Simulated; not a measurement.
## B2NH4: single-point calculation

The run: single-point calculation of B2NH4, multiplicity 2. Method and program: UKS B3LYP-D4/def2-TZVPP.

The geometry comes from this level: PBE0-D4/def2-TZVP.

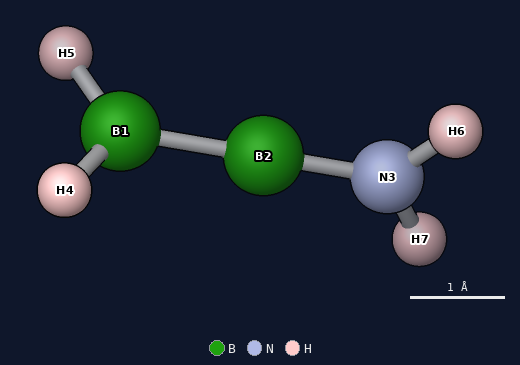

The structure as given in the input (ball-and-stick view, seen at a tilt; atoms are numbered from 1 in the order of the input).

Results in brief

| quantity | value |
| --- | --- |
| outcome | converged |
| total energy | −2908.3571 eV |
| mean-field energy | −2908.2260 eV |
| dispersion energy | −0.1311 eV |
| ⟨S²⟩ | 0.752 |
| SCF solution under orbital rotations | stable |
| hardware | 2 threads of Arm Neoverse V1, 23 GiB of memory available, shared host |
| wall time | 2.2 s (CPU time 4.2 s) |
| peak memory | 0.23 GiB |

Input
```yaml
crystal:
  periodic: [false, false, false]
  atoms:
    - {symbol: B, position_ang: [-1.071641, 0.469095, -1.082495]}
    - {symbol: B, position_ang: [-0.151067, 0.075480, 0.134350]}
    - {symbol: N, position_ang: [0.644417, -0.264658, 1.185728]}
    - {symbol: H, position_ang: [-2.256440, 0.298853, -1.026511]}
    - {symbol: H, position_ang: [-0.595260, 0.942275, -2.074985]}
    - {symbol: H, position_ang: [0.871665, 0.370468, 1.935394]}
    - {symbol: H, position_ang: [1.063330, -1.176063, 1.290020]}
basis:
  gaussian: {orbitals: def2-TZVPP}
magnetization: {spin_polarized: true, initial_magnetization: 1}
hamiltonian: {xc: {name: B3LYP}, dispersion: d4}
```

Command:
```bash
dft run in.yaml --threads 2 --pin off --events-out ev --progress --plain --max-ram 4352MiB
```

What the program printed
```
Functional definition: B3LYP
  name "B3LYP"
  cite "Stephens, Devlin, Chabalowski & Frisch, J. Phys. Chem. 98, 11623 (1994) doi:10.1021/j100096a001"
  cite "Becke, Phys. Rev. A 38, 3098 (1988) doi:10.1103/PhysRevA.38.3098"
  cite "Lee, Yang & Parr, Phys. Rev. B 37, 785 (1988) doi:10.1103/PhysRevB.37.785"
  cite "Vosko, Wilk & Nusair, Can. J. Phys. 58, 1200 (1980) doi:10.1139/p80-159"
  parameter a0 = 0.2
  parameter ax = 0.72
  parameter ac = 0.81
  exchange = (1 - a0 - ax)*slater_x + ax*b88_x + a0*exact_x
  correlation = (1 - ac)*vwn_rpa_c + ac*lyp_c
729 factors; their error is unknown
mean field evaluation 1: about -2900.7213 eV, gradient 4.2e1 eV
mean field evaluation 2: about -2896.3522 eV, gradient 5.2e1 eV
mean field evaluation 4: about -2908.1993 eV, gradient 1.9e0 eV
mean field evaluation 8: about -2908.2258 eV, gradient 4.1e-2 eV
mean field evaluation 16: about -2908.2257 eV, gradient 7.5e-5 eV
mean field -2908.22573795 eV, -106.8753246034 hartree, gradient 7.5e-5 eV, S^2 0.752339; 0 other end points of the search recorded, 0 dependent functions left out
reference -2908.22598476 eV, -106.8753336736 hartree; 11, 10 occupied and 138, 139 virtual orbitals, 729 factors
Total energy: -2908.35706504 eV, -106.8801507849 hartree
```
